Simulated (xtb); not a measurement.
System: Hf₂S, space group P6_3/mmc (No. 194).

Input file:
```
Hf2S
1.0
    3.3742737662      0.0000000000      0.0000000000
   -1.6871368831      2.9222068008      0.0000000000
    0.0000000000      0.0000000000     11.7174070300
Hf S
4 2
Direct
    0.3333333333      0.6666666667      0.1001883600
    0.6666666667      0.3333333333      0.6001883600
    0.3333333333      0.6666666667      0.3998116400
    0.6666666667      0.3333333333      0.8998116400
    0.0000000000      0.0000000000      0.2500000000
    0.0000000000      0.0000000000      0.7500000000
```

Run as:
```bash
xtb POSCAR --gfnff --grad
# again on the cell scaled to each volume, in the same folder, so with the first run's topology
```

Computed with xtb 6.7.1: interatomic potential or force field; energies at scaled volumes of the given cell, shape and fractions fixed, counted from the fit's minimum, third-order Birch-Murnaghan fit.

- method: GFN-FF
- potentials: GFN FF

Describe the result: the energy against volume. The volume takes the values 18.10, 18.49, 18.87, 19.26, 19.64, 20.03, 20.41 Å³/atom.

A third-order Birch–Murnaghan fit gives V0 = 18.88 Å³/atom, B0 = 67.9 GPa and B′ = 6.1. The energy is 7.58 meV/atom at volume 18.10 Å³/atom and 22.10 meV/atom at 20.41 Å³/atom; the lowest computed point is at volume 18.87 Å³/atom (−0.03 meV/atom).

```json
{"volume (Å³/atom)": "18.10", "energy (meV/atom)": "7.58"}
{"volume (Å³/atom)": "18.49", "energy (meV/atom)": "1.69"}
{"volume (Å³/atom)": "18.87", "energy (meV/atom)": "-0.03"}
{"volume (Å³/atom)": "19.26", "energy (meV/atom)": "1.60"}
{"volume (Å³/atom)": "19.64", "energy (meV/atom)": "6.28"}
{"volume (Å³/atom)": "20.03", "energy (meV/atom)": "12.38"}
{"volume (Å³/atom)": "20.41", "energy (meV/atom)": "22.10"}
```

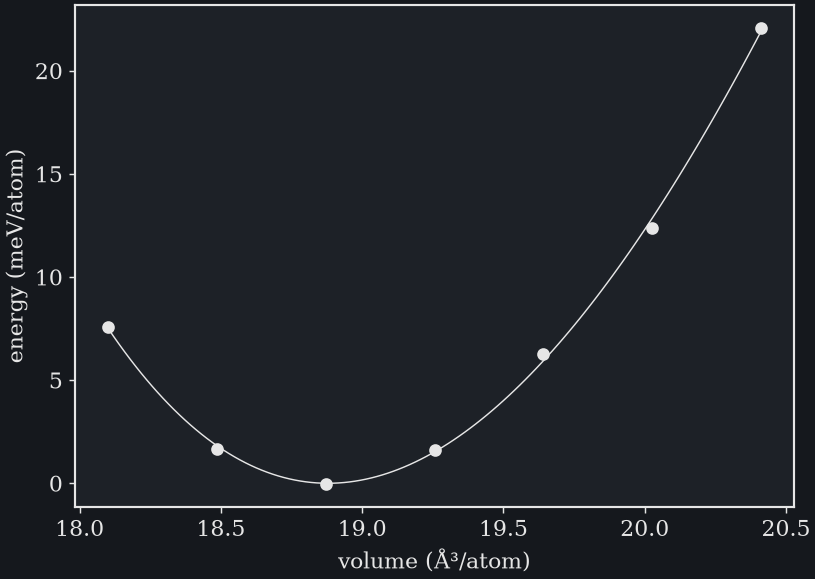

Limits of the calculation: periodic GFN-FF energy per atom depends on the supercell; shape and atomic fractions are frozen while scaling, which makes layered, chain and framework solids too stiff.

Timing: the xtb run behind this needed 0.44 s (wall time) on one thread of Arm Neoverse N1. The host was shared with other jobs.
